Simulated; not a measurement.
The input:

```
crystal:
  lattice:
    - [8.5345418624, 0.0, 0.0]
    - [-2.8448472875, 8.0464432336, 0.0]
    - [0.0, 0.0, 26.1073161669]
  atoms:
    - { symbol: Ta, position: [0.1666666667, 0.1666666667, 0.3064275144] }
    - { symbol: Ta, position: [0.1666666667, 0.5, 0.3064275144] }
    - { symbol: Ta, position: [0.1666666667, 0.8333333333, 0.3064275144] }
    - { symbol: Ta, position: [0.5, 0.1666666667, 0.3064275144] }
    - { symbol: Ta, position: [0.5, 0.5, 0.3064275144] }
    - { symbol: Ta, position: [0.5, 0.8333333333, 0.3064275144] }
    - { symbol: Ta, position: [0.8333333333, 0.1666666667, 0.3064275144] }
    - { symbol: Ta, position: [0.8333333333, 0.5, 0.3064275144] }
    - { symbol: Ta, position: [0.8333333333, 0.8333333333, 0.3064275144] }
    - { symbol: Ta, position: [0.3343694003, 0.3352178072, 0.3922581052] }
    - { symbol: Ta, position: [0.3331717289, 0.6694387875, 0.3922699726] }
    - { symbol: Ta, position: [0.3318761057, 0.0028208612, 0.3925190591] }
    - { symbol: Ta, position: [0.6659470015, 0.3313424877, 0.3922657171] }
    - { symbol: Ta, position: [0.6667928858, 0.663948115, 0.3936984403] }
    - { symbol: Ta, position: [0.6650817953, -0.0015343718, 0.3921017028] }
    - { symbol: Ta, position: [4.20822e-05, 0.3331784519, 0.3920555864] }
    - { symbol: Ta, position: [-3.6083e-06, 0.6667648936, 0.3946294159] }
    - { symbol: Ta, position: [-0.0001896904, -0.0008235787, 0.3952155067] }
    - { symbol: Ta, position: [0.5047720193, 0.4995676569, 0.4801686334] }
    - { symbol: Ta, position: [0.4944357859, 0.8369614745, 0.4794506757] }
    - { symbol: Ta, position: [0.4974522804, 0.1651736953, 0.4775970319] }
    - { symbol: Ta, position: [0.8299819456, 0.4788873266, 0.485233407] }
    - { symbol: Ta, position: [0.8256161948, 0.8177539653, 0.4832148522] }
    - { symbol: Ta, position: [0.830609404, 0.1572636732, 0.4802207024] }
    - { symbol: Ta, position: [0.1702676017, 0.5064745263, 0.4800948419] }
    - { symbol: Ta, position: [0.1726318419, 0.8489310695, 0.4821162173] }
    - { symbol: Ta, position: [0.1786832704, 0.1839805047, 0.4868886509] }
basis:
  ecutwfc: 420
kpoints:
  mp_grid: { grid: [3, 3, 1] }
hamiltonian:
  xc: pbe
  dispersion: d3bj
scf:
  occupations: { method: gaussian, width: 0.1 }
output:
  forces: true
  eigenvalues: true
  write_density: true
  volumetric_format: npy
efield:
  axis: 3
  dipole_correction: true
  ramp_width: 0.04
```

Run as:
```bash
dft run input.yaml --threads 8 --pin off --max-ram 20480MiB --backend cpu --events-out ev --progress --plain --runs-dir out
```

What does the potential across the slab give for the work function?

The work function is 4.83 eV on the top face and 4.80 eV on the bottom face. The two vacuum levels nearly agree, so the slab has next to no dipole along its normal. The outermost atoms are 4.7 Å apart, which leaves 21.4 Å of vacuum in a cell 26.1 Å high.

The atoms aren't at rest in this cell (largest force 1.2 eV/Å), so the relaxed material can differ. Spin-orbit coupling is left out, which matters for Ta.

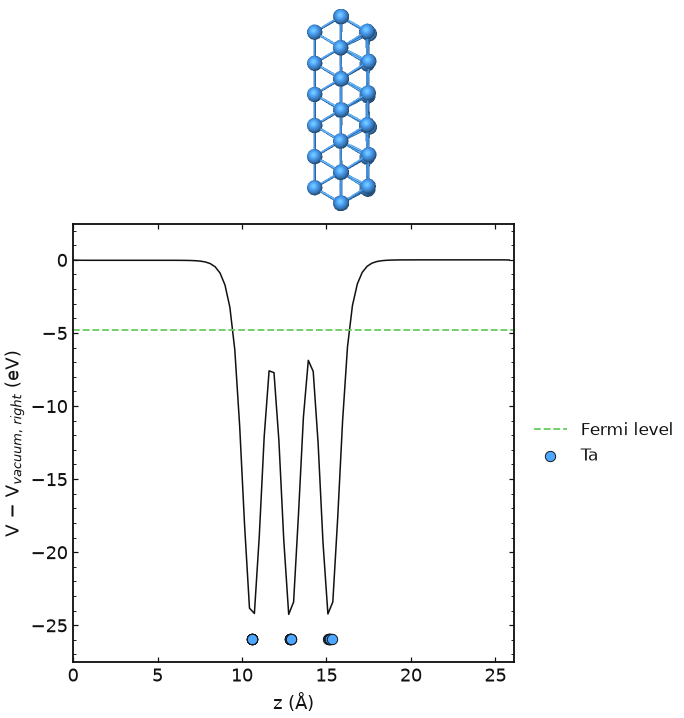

Plane-averaged electrostatic potential energy of an electron across the slab; circles at the bottom mark the heights of the atoms. The structure is drawn too.

The PBE+D3(BJ) single point behind this (27 atoms in its input) took 18 s of wall time on 8 threads of Intel Xeon 6975P-C (Granite Rapids), with a peak memory of 7.2 GiB. The host was shared with other jobs. The program was a development build.
